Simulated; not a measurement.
**Single-point calculation of FeNi**

FeNi (P4/mmm, 4 atoms in the cell), computed with DFT PBE, scalar-relativistic, plane waves, PAW, spin-polarised.

The structure derives from an entry of the Crystallography Open Database. It belongs to a series of runs on one base structure; here: ferromagnetic, doubled cell. Figures and captions count atoms from 1; the log counts them from 0 in places.

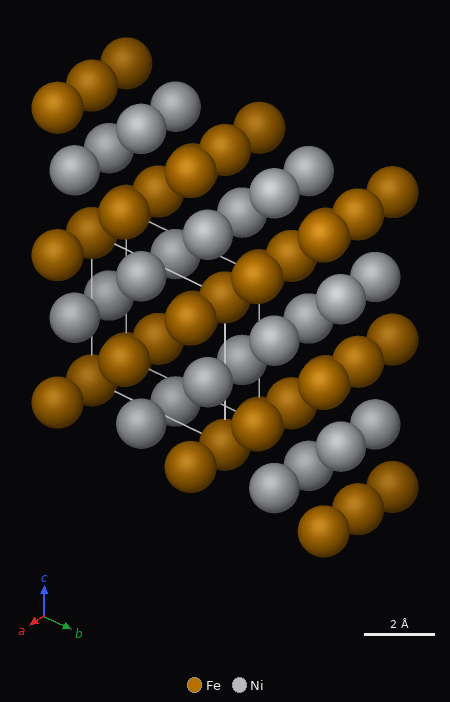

*The structure as given in the input (spheres-only view of the reduced cell, repeated 2 × 2 × 2, seen slightly off an axis).*

The input
```yaml
crystal:
  lattice:
    - [2.5329988685, 0.0, 0.0]
    - [0.0, 2.5329988685, 3.5819983999]
    - [0.0, 0.0, 7.1639967998]
  atoms:
    - { symbol: Fe, position: [0.0, 0.0, 0.0], spin: 2.5 }
    - { symbol: Ni, position: [0.5, 0.5, 0.0], spin: 0.8 }
    - { symbol: Fe, position: [0.0, 0.0, 0.5], spin: 2.5 }
    - { symbol: Ni, position: [0.5, 0.5, 0.5], spin: 0.8 }
basis:
  ecutwfc: 420
  ecutrho_ratio: 4
kpoints:
  mp_grid: { grid: [14, 14, 14] }
hamiltonian:
  xc: pbe
scf:
  occupations: { method: gaussian, width: 0.05 }
output:
  forces: true
  stress: true
  eigenvalues: true
  populations: true
magnetization:
  spin_polarized: true
```

Hardware: 4 threads of Intel Xeon (Granite Rapids), 64 GiB of memory available, shared host.

Launch command:
```bash
dft run input.yaml --threads 4 --pin off --max-ram 9216MiB --backend cpu --events-out ev --progress --plain --runs-dir out
```

Log
```
Engine: dft, x86_64-unknown-linux-gnu
Pseudopotentials: kind: paw
Pseudopotential: Fe, paw, valence charge 16, recommended cutoff 420 eV (normal), Fe.paw
Pseudopotential: Ni, paw, valence charge 18, recommended cutoff 420 eV (normal), Ni.paw
Functional definition: PBE
  parameter kappa = 0.804
  parameter beta = 0.06672455060314922
  exchange = pbe_x(kappa = kappa, mu = beta*pi^2/3)
  correlation = pbe_c(beta = beta)
Crystal: 4 atoms, lattice volume = 45.965 Å³
Basis set: ecut = 420 eV, 907 PW (Γ), exchange–correlation on 36×60×96 points (8 copies of the dense FFT grid, shifted against one another)
Bands: 45, of which v1, the nominal top of the filled ones, is band 34 counted from 1 (33 counted from 0)
Symmetry: 16 space group operations
Space group: P4/mmm (ITA 123), of the structure as read, at distance tolerance 3.6e-5 Å
Magnetic group: BNS 123.339 (UNI 999), of the structure as read, at distance tolerance 3.6e-5 Å
k-points: 456 of 2744
Non-local potential: Fe, projectors of the file, l = 0: 3, l = 1: 2, l = 2: 3, l = 3: 1
Non-local potential: Ni, projectors of the file, l = 0: 3, l = 1: 2, l = 2: 3, l = 3: 1
PAW form: soft (Blöchl's): semilocal exchange-correlation on the pseudo side does not see the compensation charge
PAW one-centre angular grid: Fe, 590 points (default); XC on 64 Gauss nodes
PAW one-centre angular grid: Ni, 590 points (default); XC on 64 Gauss nodes
Initial density: superposition of atomic densities (chi_scale 0.1, normalization cell)
Starting moments: Σ|m| = 6.6 μB on 4 of 4 sites
Initial wavefunctions: pseudopotential atomic-orbital guess
Functional: x = pbe(κ = 0.804, μ = 0.2195149727645171), c = pbe(β = 0.06672455060314922)
SCF iter   1: F=—  HF=-20639.022986 eV  |F-HF|=—  |Δ(HF+E_count)|=         —  Δρ=8.35e-2 (↑2.18e-2 ↓8.35e-2)  dr2=3.09e0  dr2_m=4.70e-1  M=6.540 μB ∫|m|=6.803 μB  β_m=0.30  ethr=3.10e-3  ⟨swp⟩=5.5  Hψ=130898  notcnv=0  defer=260
Mixer restart at iter 1: flushing history
preconditioner: auto → Kerker (q_TF=auto, 2.912 Å⁻¹)  [metal: Δε(μ)=0.003 eV  Ē_g=7.922 eV  σ=0.050 eV  W_gap=0.03  n_scr=22 (ndim 8)  ℏωp=32.9 eV  f_vac=0.000  D(μ)=3.76/eV (n_scr^D=48)]
spin=Collinear: Kerker preconditioning applied to the charge; magnetization (m = ρ↑ − ρ↓) channel mixes plain (no charge-response kernel on spin).
SCF iter   2: F=—  HF=-20638.228459 eV  |F-HF|=—  |Δ(HF+E_count)|=   7.95e-1  Δρ=5.37e-2 (↑3.19e-2 ↓5.37e-2)  dr2=4.11e-1  dr2_m=6.84e-1  M=6.880 μB ∫|m|=7.210 μB  β_m=0.40  ethr=3.10e-3  ⟨swp⟩=2.5  Hψ=66123  notcnv=0  defer=3200
SCF iter   3: F=—  HF=-20639.268734 eV  |F-HF|=—  |Δ(HF+E_count)|=    1.04e0  Δρ=3.01e-2 (↑3.01e-2 ↓3.01e-2)  dr2=1.02e-1  dr2_m=3.35e-1  M=6.832 μB ∫|m|=7.241 μB  β_m=0.70  ethr=6.05e-4  ⟨swp⟩=2.3  Hψ=58803  notcnv=0  defer=3200
SCF iter   4: F=—  HF=-20640.655967 eV  |F-HF|=—  |Δ(HF+E_count)|=    1.39e0  Δρ=3.26e-2 (↑1.99e-2 ↓3.26e-2)  dr2=8.00e-1  dr2_m=3.35e-2  M=6.630 μB ∫|m|=7.174 μB  β_m=0.58  ethr=1.50e-4  ⟨swp⟩=3.0  Hψ=80997  notcnv=0  defer=3219
SCF iter   5: F=—  HF=-20640.614930 eV  |F-HF|=—  |Δ(HF+E_count)|=   4.10e-2  Δρ=1.20e-2 (↑1.20e-2 ↓9.46e-3)  dr2=1.05e-1  dr2_m=1.52e-2  M=6.628 μB ∫|m|=7.185 μB  β_m=0.75  ethr=1.50e-4  ⟨swp⟩=3.0  Hψ=81788  notcnv=0  defer=3217
SCF iter   6: F=—  HF=-20640.673998 eV  |F-HF|=—  |Δ(HF+E_count)|=   5.91e-2  Δρ=3.00e-3 (↑3.00e-3 ↓1.52e-3)  dr2=3.95e-3  dr2_m=1.24e-3  M=6.570 μB ∫|m|=7.162 μB  β_m=0.87  ethr=1.50e-4  ⟨swp⟩=2.4  Hψ=65500  notcnv=0  defer=3246
SCF iter   7: F=—  HF=-20640.674811 eV  |F-HF|=—  |Δ(HF+E_count)|=   8.12e-4  Δρ=1.15e-3 (↑8.17e-4 ↓1.15e-3)  dr2=6.17e-4  dr2_m=2.41e-4  M=6.571 μB ∫|m|=7.169 μB  β_m=0.94  ethr=5.80e-6  ⟨swp⟩=2.1  Hψ=61097  notcnv=0  defer=3237
SCF iter   8: F=—  HF=-20640.674808 eV  |F-HF|=—  |Δ(HF+E_count)|=   2.72e-6  Δρ=3.66e-4 (↑2.29e-4 ↓3.66e-4)  dr2=9.97e-5  dr2_m=3.14e-6  M=6.570 μB ∫|m|=7.173 μB  β_m=0.97  ethr=9.07e-7  ⟨swp⟩=2.1  Hψ=53628  notcnv=0  defer=3241
SCF iter   9: F=—  HF=-20640.674826 eV  |F-HF|=—  |Δ(HF+E_count)|=   1.81e-5  Δρ=2.46e-4 (↑1.39e-4 ↓2.46e-4)  dr2=5.33e-5  dr2_m=1.66e-6  M=6.570 μB ∫|m|=7.172 μB  β_m=0.98  ethr=1.47e-7  ⟨swp⟩=2.1  Hψ=52870  notcnv=0  defer=3237
SCF iter  10: F=—  HF=-20640.674823 eV  |F-HF|=—  |Δ(HF+E_count)|=   2.64e-6  Δρ=3.56e-5 (↑3.56e-5 ↓1.90e-5)  dr2=9.64e-7  dr2_m=1.09e-7  M=6.570 μB ∫|m|=7.173 μB  β_m=0.96  ethr=7.84e-8  ⟨swp⟩=2.0  Hψ=50273  notcnv=0  defer=3237
SCF iter  11: F=—  HF=-20640.674824 eV  |F-HF|=—  |Δ(HF+E_count)|=   2.44e-7  Δρ=1.83e-5 (↑7.95e-6 ↓1.83e-5)  dr2=1.14e-7  dr2_m=3.37e-8  M=6.571 μB ∫|m|=7.173 μB  β_m=0.98  ethr=1.42e-9  ⟨swp⟩=2.1  Hψ=57224  notcnv=0  defer=3237
SCF iter  12: F=—  HF=-20640.674824 eV  |F-HF|=—  |Δ(HF+E_count)|=   6.32e-8  Δρ=9.14e-6 (↑4.90e-6 ↓9.14e-6)  dr2=4.98e-8  dr2_m=7.18e-9  M=6.571 μB ∫|m|=7.173 μB  β_m=0.99  ethr=1.67e-10  ⟨swp⟩=2.1  Hψ=59358  notcnv=0  defer=3237
SCF iter  13: F=-20640.674824 eV  HF=-20640.674824 eV  |F-HF|=2.31e-9  |Δ(HF+E_count)|=   5.83e-9  Δρ=1.64e-6 (↑1.00e-6 ↓1.64e-6)  dr2=3.07e-9  dr2_m=1.41e-10  M=6.571 μB ∫|m|=7.173 μB  ethr=7.33e-11  ⟨swp⟩=7.5  Hψ=163423  notcnv=0
SCF 1 converged in 13 iterations: F = -20640.674824 eV  dr2 = 3.07e-9
  greatest PAW one-centre occupation: 1.002 electrons in one spin orbital (limit 2), on the Fe atom at site 2 (counted from 0), in its partial waves of l = 1
```

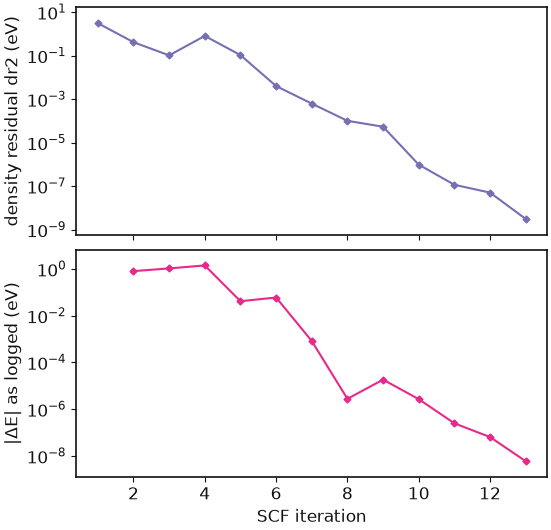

*Convergence of the self-consistent field: density residual dr2 and size of the energy change against the SCF iteration.*

The residual comes down, with one marked jump up, by a factor of about 8, at step 4.

```
SCF converged after 13 iterations
Magnetization: 6.5706 μB (37.2853 up, 30.7147 down)
Absolute magnetization: 7.1744 μB (∫|ρ↑−ρ↓|, with the PAW one-centre terms)
Spin contamination: 0.1700 ħ² per cell (⟨S²⟩ above its minimum at these occupations)
Per-site moments (μB) at R_I (Å): [(2.686439788298182, 1.0448324347934106), (0.6902836480874728, 1.0448324347934106), (2.686439788298182, 1.0448324347934106), (0.6902836480874728, 1.0448324347934106)]
Free energy (F): -20640.674824 eV
Harris-Foulkes:  -20640.674824 eV  (|F-HF|=2.31e-9)
Internal energy: -20640.671548 eV  (E = F + TS)
E sigma→0 (E₀):  -20640.673186 eV
Entropy (-TS):   -0.003276 eV (-0.819 meV/atom)
Fermi energy:    17.802107 eV
--- Per-component energies (eV) ---
  E_band       = -1036.235430
  E_kinetic    = 1260.562198
  E_local      = -11249.454197  (includes V_loc(G=0)·N_el)
  E_nonlocal   = 1710.111555
  E_hartree    = 4705.895855
  E_xc         = -404.135976
  E_vxc        = -520.606038  (∫ρ·V_xc dr)
  E_paw        = -5992.716372  (= ΣΔE_a)
  E_vpaw       = -1648.647265  (= ΣTr[D̂ρ^β])
  E_aug_tail   = 0.002524  (compensation charges beyond the density's cutoff)
  E_ewald      = -10670.937135
  E_smearing   = -0.003276  (= −TS)
  E_closure    = 0.000000  (closes the sum)
  Σ components = -20640.674824   (vs F -20640.674824, Δ=0.00e0)
--- Forces (eV/Å), atoms counted from 1 ---
  atom   1  Fe     0.00000000     0.00000000     0.00000000
  atom   2  Ni    -0.00000000     0.00000000     0.00000000
  atom   3  Fe     0.00000000     0.00000000     0.00000000
  atom   4  Ni    -0.00000000     0.00000000     0.00000000
  max |Σ_I F_I| component: 2.37e-29 eV/Å
--- Stress (GPa, compression-positive) ---
       -3.124565      -0.000000       0.000000
        0.000000      -2.994696       0.000000
        0.000000       0.000000      -2.263512
  P = ⅓ Tr σ = -2.7943 GPa (-27.943 kbar)
--- Band table (eV; the first three rows and the last of 912) ---
  k-point 0 ↑: bands = ["-85.9029", "-85.8941", "-70.6784", "-70.6552", "-46.3158", "-46.2967", "-46.2887", "-46.2214", "-46.2207", "-46.2129", "-36.8405", "-36.8237", "-36.7507", "-36.5460", "-36.5350", "-36.5178", "8.9994", "12.6574", "12.7895", "13.0266", "13.4480", "15.0360", "15.1170", "15.2333", "15.2653", "15.2665", "15.2863", "15.2866", "16.2322", "16.3533", "16.9876", "17.0903", "17.1130", "17.1870", "17.1881", "17.3351", "17.3367", "17.4209", "17.4975", "20.1075", "23.2470", "23.7368", "26.8305", "32.0097", "32.0099"]
  k-point 1 ↑: bands = ["-85.9028", "-85.8942", "-70.6781", "-70.6555", "-46.3146", "-46.2966", "-46.2887", "-46.2226", "-46.2206", "-46.2130", "-36.8404", "-36.8240", "-36.7482", "-36.5487", "-36.5348", "-36.5180", "9.0483", "12.6651", "12.8098", "13.0312", "13.4652", "15.0258", "15.1322", "15.2280", "15.2554", "15.2784", "15.2939", "15.3005", "16.2270", "16.3476", "16.7344", "17.0802", "17.0804", "17.0949", "17.1797", "17.2454", "17.2539", "17.3231", "17.8097", "20.1282", "23.3903", "23.9451", "26.9552", "31.6898", "32.0855"]
  k-point 2 ↑: bands = ["-85.9025", "-85.8945", "-70.6772", "-70.6563", "-46.3111", "-46.2962", "-46.2890", "-46.2261", "-46.2203", "-46.2133", "-36.8399", "-36.8247", "-36.7408", "-36.5564", "-36.5342", "-36.5187", "9.1943", "12.6677", "12.8702", "13.0555", "13.5160", "14.9822", "15.1744", "15.2169", "15.2254", "15.3122", "15.3253", "15.3442", "16.2135", "16.3087", "16.3321", "16.7468", "17.0012", "17.0112", "17.0330", "17.0401", "17.1663", "17.2929", "18.2841", "20.1749", "23.6094", "24.6758", "27.3186", "30.9126", "32.3102"]
  k-point 455 ↓: bands = ["-84.9557", "-84.9468", "-67.5357", "-67.5110", "-45.4112", "-45.4021", "-45.4007", "-45.3687", "-45.3576", "-45.3057", "-33.7578", "-33.7354", "-33.7317", "-33.6862", "-33.6601", "-33.5102", "13.6650", "13.7731", "13.8273", "14.0397", "14.5945", "14.5980", "16.2490", "16.3096", "16.5877", "17.2946", "17.3904", "17.5605", "18.2008", "18.3854", "18.5127", "19.2315", "19.2382", "19.2955", "19.4429", "19.5657", "19.6585", "20.1858", "20.1869", "20.2049", "24.3881", "24.9209", "27.6663", "27.9536", "31.3390"]
--- Löwdin populations: 4 sites ---
  site symbol       q [e]    m [muB]
     0     Fe     15.7673     2.7311
     1     Ni     17.7770     0.6749
     2     Fe     15.7673     2.7311
     3     Ni     17.7770     0.6749
  spilling = 0.013404 (of n_electrons = 68.000000)
```

File populations.tsv
```
# site	symbol	l	j	q_up	q_dn
# orbitals = lowdin
# n_electrons = 68.000000
# spilling = 0.013404
0	Fe	0_3S	-	0.994071	0.994558
0	Fe	0_4S	-	0.467775	0.491390
0	Fe	1_3P	-	2.998705	2.998393
0	Fe	2_3D	-	4.788628	2.033741
1	Ni	0_3S	-	0.997833	0.997838
1	Ni	0_4S	-	0.453450	0.502329
1	Ni	1_3P	-	2.999113	2.998941
1	Ni	2_3D	-	4.775538	4.051962
2	Fe	0_3S	-	0.994071	0.994558
2	Fe	0_4S	-	0.467775	0.491390
2	Fe	1_3P	-	2.998705	2.998393
2	Fe	2_3D	-	4.788628	2.033741
3	Ni	0_3S	-	0.997833	0.997838
3	Ni	0_4S	-	0.453450	0.502329
3	Ni	1_3P	-	2.999113	2.998941
3	Ni	2_3D	-	4.775538	4.051962
```

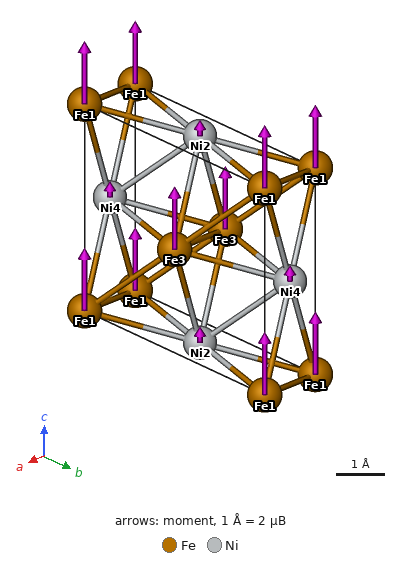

*Magnetic moments of the sites as pink arrows (ball-and-stick view of the reduced cell, seen slightly off an axis; atoms are numbered from 1 in the order of the input); small moments hardly show. The run is collinear, so the axis drawn is arbitrary.*

Site moments: Fe1, Fe3 (2.69 μB); Ni2, Ni4 (0.69 μB). They are counted near the atoms and needn't add up to the moment of the cell.

Results in brief

| quantity | value |
| --- | --- |
| outcome | converged |
| space group (tolerance 0.01 Å) | P4/mmm (123) |
| electrons treated | 68 |
| free energy | −20640.6748 eV |
| Fermi energy | 17.802 eV |
| gap on the k-point mesh | none (metallic) |
| net moment of the cell | 6.57 μB |
| integrated absolute moment | 7.17 μB |
| pressure | −2.79 GPa |
| largest force (length of the vector) | under 0.001 eV/Å |
| wall time | 25 s (CPU time 95 s) |
| peak memory | 1.6 GiB |
